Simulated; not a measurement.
# Atoms in LaCuSb₂

LaCuSb₂ in the tetragonal space group P4/nmm; a = 4.419 Å and c = 10.322 Å. The picture shows the structure after relaxing cell and atoms with PBE.

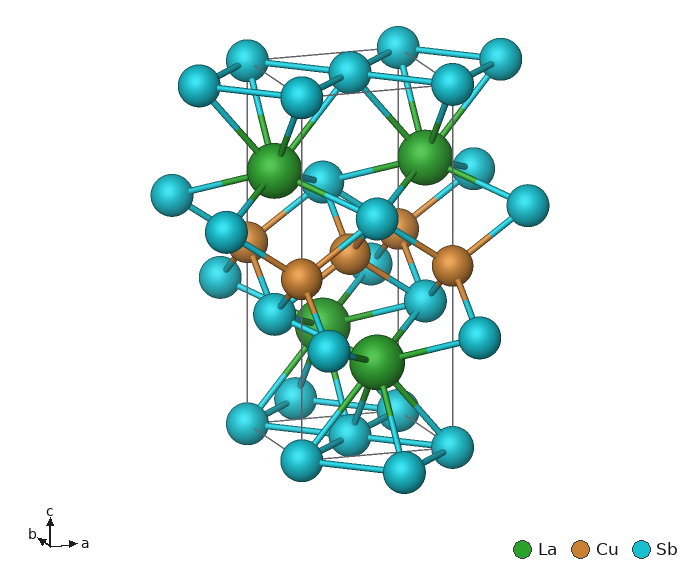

The frame is the conventional cell. Atoms beyond the cell are drawn where they complete the neighbours of those inside.

Around each La lie eight Sb, four at 3.29 Å and four at 3.42 Å. Each Cu has four Sb neighbours, 2.68 Å away, at the corners of a tetrahedron. The CuSb₄ tetrahedra share edges and corners with one another. Taken together, the bonds run through the whole crystal in three dimensions.

The conventional cell holds 2 formula units in 201.6 Å³, which makes a density of 7.35 g/cm³.

Run time: 94 s on 4 threads of Intel Xeon Platinum 8488C (Sapphire Rapids), shared host (cell relaxation, PBE, LaCuSb2, 8 atoms, k-mesh 10×10×6, cutoff 420 eV).
